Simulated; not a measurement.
Ti₄Al₄C: single-point calculation

System: Ti₄Al₄C (slab, 9 atoms in the cell).
Method: DFT, PBEsol, plane waves, PAW, no spin polarisation.

The structure derives from an entry of the Crystallography Open Database. Figures and captions count atoms from 1; the log counts them from 0 in places.

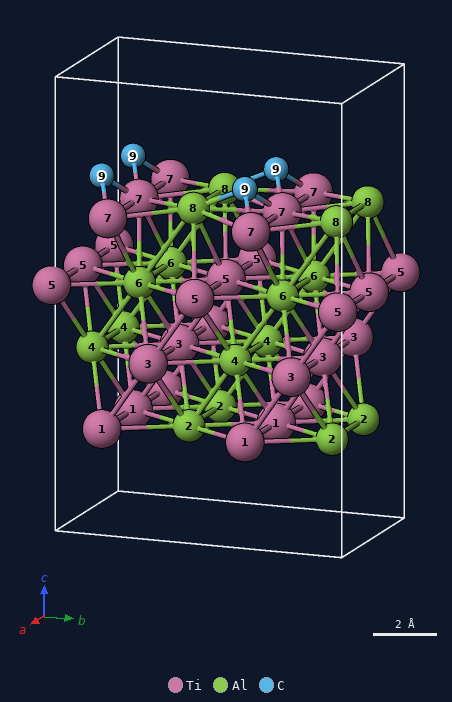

The structure (ball-and-stick view of the 2 × 2 repeat of the cell, with the vacuum cut short, seen slightly off an axis; atoms are numbered from 1 in the order of the input).

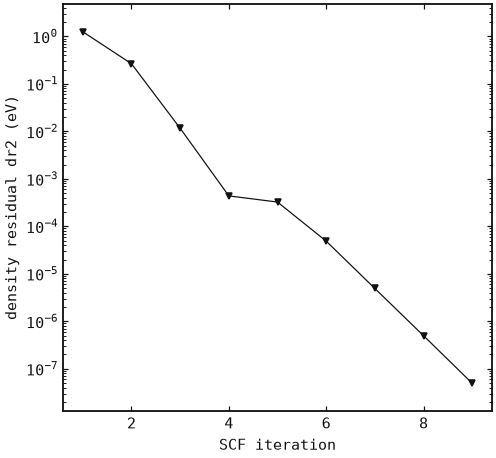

Convergence of the self-consistent field: density residual dr2 against the SCF iteration. The residual falls at every step.

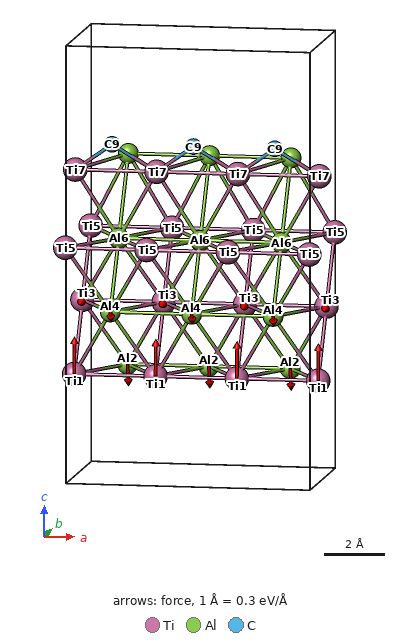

Forces on the atoms as red arrows (ball-and-stick view of the 3 × 1 repeat of the cell, with the vacuum cut short, seen slightly off an axis; atoms are numbered from 1 in the order of the input); the smallest are left out. The largest act on Ti1 (0.39 eV/Å); Al2 (0.25 eV/Å); Ti3 (0.14 eV/Å); Al4 (0.12 eV/Å). The geometry is not a stationary point of this energy.

The input and output of the run follow.

Input file:
```yaml
crystal:
  lattice:
    - [2.7951585985, 0.0, 0.0]
    - [0.0, 4.9116531041, 0.0]
    - [0.0, 0.0, 25.895185751]
  atoms:
    - { symbol: Ti, position: [0.0, 0.3238601685, 0.3282463421] }
    - { symbol: Al, position: [0.5, 0.8238601685, 0.3282463421] }
    - { symbol: Ti, position: [0.0, 0.6477203369, 0.4170039696] }
    - { symbol: Al, position: [0.5, 0.1477203369, 0.4170039696] }
    - { symbol: Ti, position: [0.0, 0.9727371073, 0.5055426622] }
    - { symbol: Al, position: [0.5, 0.4775332467, 0.5049244095] }
    - { symbol: Ti, position: [0.0, 0.3653947761, 0.5974730787] }
    - { symbol: Al, position: [0.5, 0.8538814661, 0.6059297777] }
    - { symbol: C, position: [0.5, 0.2141231146, 0.6367843761] }
basis:
  ecutwfc: 420
kpoints:
  mp_grid: { grid: [10, 6, 1] }
hamiltonian:
  xc: pbesol
scf:
  occupations: { method: gaussian, width: 0.1 }
  lower_state_search: standard
output:
  forces: true
  eigenvalues: true
efield:
  axis: 3
  dipole_correction: true
  ramp_width: 0.04
```

Run as:
```bash
dft run input.yaml --threads 1 --pin off --max-ram 2560MiB --backend cpu --events-out ev --progress --plain --runs-dir out
```

Log:
```
Engine: dft, x86_64-unknown-linux-gnu
Pseudopotentials: kind: paw
Pseudopotential: Ti, paw, valence charge 12, recommended cutoff 420 eV (normal), Ti.paw
Pseudopotential: Al, paw, valence charge 3, recommended cutoff 420 eV (normal), Al.paw
Pseudopotential: C, paw, valence charge 4, recommended cutoff 420 eV (normal), C.paw
Functional definition: PBEsol
  exchange = pbesol_x
  correlation = pbesol_c
Crystal: 9 atoms, lattice volume = 355.511 Å³
Basis set: ecut = 420 eV, 6979 PW (Γ), exchange–correlation on 40×72×360 points (8 copies of the dense FFT grid, shifted against one another)
Bands: 41, of which v1, the nominal top of the filled ones, is band 32 counted from 1 (31 counted from 0)
Symmetry: 2 space group operations
Space group: Pm (ITA 6), of the structure as read, at distance tolerance 7.1e-5 Å
k-points: 24 of 60 (time reversal used)
Non-local potential: Ti, projectors of the file, l = 0: 3, l = 1: 2, l = 2: 3, l = 3: 1
Non-local potential: Al, projectors of the file, l = 0: 2, l = 1: 2, l = 2: 1
Non-local potential: C, projectors of the file, l = 0: 2, l = 1: 2, l = 2: 1
PAW form: soft (Blöchl's): semilocal exchange-correlation on the pseudo side does not see the compensation charge
PAW frozen core: Ti, regenerated for the run's functional, and the local potential with it (the file was generated under x = pbe(κ = 0.804, μ = 0.2195149727645171), c = pbe(β = 0.06672455060314922))
PAW frozen core: Al, regenerated for the run's functional, and the local potential with it (the file was generated under x = pbe(κ = 0.804, μ = 0.2195149727645171), c = pbe(β = 0.06672455060314922))
PAW frozen core: C, regenerated for the run's functional, and the local potential with it (the file was generated under x = pbe(κ = 0.804, μ = 0.2195149727645171), c = pbe(β = 0.06672455060314922))
PAW one-centre angular grid: Ti, 590 points (default); XC on 64 Gauss nodes
PAW one-centre angular grid: Al, 110 points (default); XC on 64 Gauss nodes
PAW one-centre angular grid: C, 110 points (default); XC on 64 Gauss nodes
Initial density: superposition of atomic densities (neutral atoms: chi_scale 0, normalization atom), corrected by the library's trained network
Initial wavefunctions: pseudopotential atomic-orbital guess
Functional: x = pbesol(κ = 0.804, μ = 0.12345679012345678), c = pbesol(β = 0.046)
SCF iter   1: F=—  HF=-12238.967323 eV  |F-HF|=—  |Δ(HF+E_count)|=         —  Δρ=7.66e-3  dr2=1.25e0  ethr=1.77e-3  p=-0.108 e·Å  D=-5.49e-2 V/Å  ΔV_dip=1.42 eV  dr2_dipole=3.81e-1  V_vac-E_F(+/−)=5.82/4.40 eV  ⟨swp⟩=8.2  Hψ=4809  notcnv=0
efield: sawtooth ramp at fractional position 0.9625 (placed from the atoms, in the widest stretch of the axis that holds none; the zero of the levels goes with the place), width 0.0400; the density the first Hamiltonian is built on has a dipole p = -0.108 e·Å; the dipole correction subtracts the counter field D = -5.49e-2 V/Å, which shifts the + side's vacuum level by +1.42 eV against the − side's; the planar-averaged density in the ramp window peaks in size at 7.7e-6 e/Å³
preconditioner: auto → LDOS  [metal: Δε(μ)=0.019 eV  Ē_g=4.227 eV  σ=0.100 eV  W_gap=0.11  n_scr=42 (ndim 8)  ℏωp=11.1 eV  f_vac=0.551  D(μ)=7.45/eV (n_scr^D=42)  β→1.0]
SCF iter   2: F=—  HF=-12238.930314 eV  |F-HF|=—  |Δ(HF+E_count)|=   3.70e-2  Δρ=4.00e-3  dr2=2.65e-1  ethr=1.77e-3  p=-0.128 e·Å  D=-6.49e-2 V/Å  ΔV_dip=1.68 eV  dr2_dipole=9.43e-2  V_vac-E_F(+/−)=5.92/4.24 eV  ⟨swp⟩=2.0  Hψ=1332  notcnv=0  defer=50
SCF iter   3: F=—  HF=-12238.922199 eV  |F-HF|=—  |Δ(HF+E_count)|=   8.12e-3  Δρ=1.08e-3  dr2=1.16e-2  ethr=4.14e-4  p=-0.122 e·Å  D=-6.21e-2 V/Å  ΔV_dip=1.61 eV  dr2_dipole=6.11e-5  V_vac-E_F(+/−)=5.89/4.28 eV  ⟨swp⟩=2.0  Hψ=1136  notcnv=0  defer=50
SCF iter   4: F=—  HF=-12238.922180 eV  |F-HF|=—  |Δ(HF+E_count)|=   1.87e-5  Δρ=3.85e-4  dr2=4.37e-4  ethr=1.81e-5  p=-0.123 e·Å  D=-6.24e-2 V/Å  ΔV_dip=1.62 eV  dr2_dipole=1.11e-6  V_vac-E_F(+/−)=5.89/4.27 eV  ⟨swp⟩=2.0  Hψ=1280  notcnv=0  defer=50
SCF iter   5: F=—  HF=-12238.922253 eV  |F-HF|=—  |Δ(HF+E_count)|=   7.25e-5  Δρ=1.86e-4  dr2=3.24e-4  ethr=6.84e-7  p=-0.123 e·Å  D=-6.25e-2 V/Å  ΔV_dip=1.62 eV  dr2_dipole=5.99e-5  V_vac-E_F(+/−)=5.89/4.27 eV  ⟨swp⟩=2.5  Hψ=1469  notcnv=0  defer=50
SCF iter   6: F=—  HF=-12238.922273 eV  |F-HF|=—  |Δ(HF+E_count)|=   2.06e-5  Δρ=8.80e-5  dr2=4.88e-5  ethr=5.07e-7  p=-0.123 e·Å  D=-6.24e-2 V/Å  ΔV_dip=1.62 eV  dr2_dipole=1.09e-5  V_vac-E_F(+/−)=5.89/4.27 eV  ⟨swp⟩=2.0  Hψ=1090  notcnv=0  defer=50
SCF iter   7: F=—  HF=-12238.922181 eV  |F-HF|=—  |Δ(HF+E_count)|=   9.21e-5  Δρ=3.01e-5  dr2=4.91e-6  ethr=7.62e-8  p=-0.123 e·Å  D=-6.24e-2 V/Å  ΔV_dip=1.62 eV  dr2_dipole=1.53e-6  V_vac-E_F(+/−)=5.89/4.27 eV  ⟨swp⟩=2.0  Hψ=1197  notcnv=0  defer=50
SCF iter   8: F=—  HF=-12238.922184 eV  |F-HF|=—  |Δ(HF+E_count)|=   2.87e-6  Δρ=1.13e-5  dr2=4.97e-7  ethr=7.67e-9  p=-0.123 e·Å  D=-6.24e-2 V/Å  ΔV_dip=1.62 eV  dr2_dipole=2.13e-8  V_vac-E_F(+/−)=5.89/4.27 eV  ⟨swp⟩=2.0  Hψ=1310  notcnv=0  defer=50
SCF iter   9: F=-12238.922185 eV  HF=-12238.922184 eV  |F-HF|=1.24e-7  |Δ(HF+E_count)|=   4.13e-7  Δρ=4.23e-6  dr2=4.95e-8  ethr=1.56e-10  p=-0.123 e·Å  D=-6.24e-2 V/Å  ΔV_dip=1.62 eV  dr2_dipole=2.39e-9  V_vac-E_F(+/−)=5.89/4.27 eV  ⟨swp⟩=14.4  Hψ=4662  notcnv=0
SCF 1 converged in 9 iterations: F = -12238.922185 eV  dr2 = 4.95e-8
  greatest PAW one-centre occupation: 0.999 electrons in one spin orbital (limit 2), on the Ti atom at site 2 (counted from 0), in its partial waves of l = 0
SCF converged after 9 iterations
Free energy (F): -12238.922185 eV
Harris-Foulkes:  -12238.922184 eV  (|F-HF|=1.24e-7)
Internal energy: -12238.879869 eV  (E = F + TS)
E sigma→0 (E₀):  -12238.901027 eV
Entropy (-TS):   -0.042316 eV (-4.702 meV/atom)
Fermi energy:    1.006670 eV
Dipole field:    D = -0.062465 V/Å  (p = -0.122723 e·Å, saw-weighted, corrected)
Work function:   Φ+ = 5.8902 eV   Φ− = 4.2727 eV
Levels:          The Fermi level and band energies are counted from a zero that moves with the ramp; work functions are not
--- Per-component energies (eV) ---
  E_band       = -1260.964148
  E_kinetic    = 1273.108334
  E_local      = -50350.931804  (includes V_loc(G=0)·N_el)
  E_nonlocal   = 110.781348
  E_hartree    = 24537.180163
  E_xc         = -591.342351
  E_vxc        = -660.834994  (∫ρ·V_xc dr)
  E_paw        = -6006.626298  (= ΣΔE_a)
  E_vpaw       = -706.511896  (= ΣTr[D̂ρ^β])
  E_aug_tail   = 0.000477  (compensation charges beyond the density's cutoff)
  E_efield     = 0.003833  (sawtooth field / dipole correction)
  E_vefield    = -0.940759  (∫n·V_field dr)
  E_ewald      = 18788.291236
  E_core_change = 0.655194  (= ΣΔE_core)
  E_smearing   = -0.042316  (= −TS)
  E_closure    = -0.000000  (closes the sum)
  Σ components = -12238.922185   (vs F -12238.922185, Δ=0.00e0)
--- Forces (eV/Å), atoms counted from 1 ---
  atom   1  Ti     0.00000000     0.01750120     0.38569186
  atom   2  Al     0.00000000     0.05977436    -0.24284690
  atom   3  Ti     0.00000000    -0.13307339    -0.02962939
  atom   4  Al     0.00000000     0.05226170    -0.11284061
  atom   5  Ti     0.00000000    -0.00263304     0.00153426
  atom   6  Al     0.00000000     0.00002632    -0.00324314
  atom   7  Ti     0.00000000    -0.00063952     0.00171863
  atom   8  Al     0.00000000     0.00085043     0.00082224
  atom   9  C      0.00000000     0.00602276    -0.00121195
  max |Σ_I F_I| component: 9.08e-5 eV/Å
--- Band table (eV; the first three rows and the last of 24) ---
  k-point 0: bands = ["-55.6132", "-55.3510", "-55.2285", "-54.5159", "-32.1657", "-32.0031", "-31.8417", "-31.7805", "-31.7489", "-31.5660", "-31.4828", "-31.3834", "-31.2733", "-31.0521", "-30.9874", "-30.6461", "-9.2097", "-7.6079", "-6.2280", "-4.7069", "-3.9452", "-2.3834", "-1.4376", "-1.3593", "-1.2029", "-0.8727", "-0.6759", "-0.1198", "0.1595", "0.3670", "0.5734", "0.6785", "0.7232", "1.1454", "1.6665", "2.2759", "2.7225", "2.9537", "3.1889", "3.2860", "3.3412"]
  k-point 1: bands = ["-55.6132", "-55.3509", "-55.2285", "-54.5159", "-32.1659", "-32.0038", "-31.8428", "-31.7809", "-31.7482", "-31.5660", "-31.4827", "-31.3834", "-31.2733", "-31.0526", "-30.9873", "-30.6461", "-9.1361", "-7.4465", "-6.1234", "-4.7946", "-4.0383", "-2.6777", "-2.0376", "-1.7030", "-1.0901", "-0.7075", "-0.4044", "-0.0611", "0.1381", "0.3544", "0.5702", "0.5751", "0.6948", "1.2460", "1.7671", "2.2270", "2.8772", "2.9437", "3.1171", "3.2646", "3.3790"]
  k-point 2: bands = ["-55.6131", "-55.3509", "-55.2285", "-54.5159", "-32.1663", "-32.0050", "-31.8451", "-31.7817", "-31.7470", "-31.5660", "-31.4825", "-31.3834", "-31.2734", "-31.0538", "-30.9871", "-30.6461", "-8.9751", "-6.9993", "-5.9628", "-5.1322", "-4.1494", "-3.2627", "-2.6025", "-1.8489", "-1.3550", "-0.7795", "-0.4434", "0.0564", "0.1560", "0.3900", "0.5640", "0.6144", "0.7128", "1.4179", "1.8645", "2.3410", "2.9241", "3.0205", "3.1011", "3.2390", "3.3741"]
  k-point 23: bands = ["-55.5491", "-55.2856", "-55.1631", "-54.4394", "-32.1061", "-32.0717", "-31.9405", "-31.8972", "-31.7883", "-31.7813", "-31.7157", "-31.6822", "-31.4286", "-31.2907", "-30.9763", "-30.8994", "-7.6816", "-3.5957", "-2.7156", "-2.5751", "-2.1715", "-2.0972", "-1.7446", "-1.6478", "-0.7151", "-0.5624", "-0.2858", "0.2150", "0.2774", "0.6110", "0.7495", "0.9619", "1.2026", "1.3207", "1.3965", "1.7033", "1.8033", "1.9723", "2.2925", "2.5723", "2.8128"]
```

Results in brief:

| quantity | value |
| --- | --- |
| outcome | converged |
| electrons treated | 64 |
| free energy | −12238.9222 eV |
| Fermi energy | 1.007 eV |
| gap on the k-point mesh | none (metallic) |
| largest force (length of the vector) | 0.386 eV/Å |
| hardware | 1 thread of Intel Xeon @ 2.70GHz, 189 GiB of memory available, shared host |
| wall time | 32 s |
| peak memory | 0.63 GiB |

Remarks:

Settings chosen away from the usual ones: scf.lower_state_search set to standard.
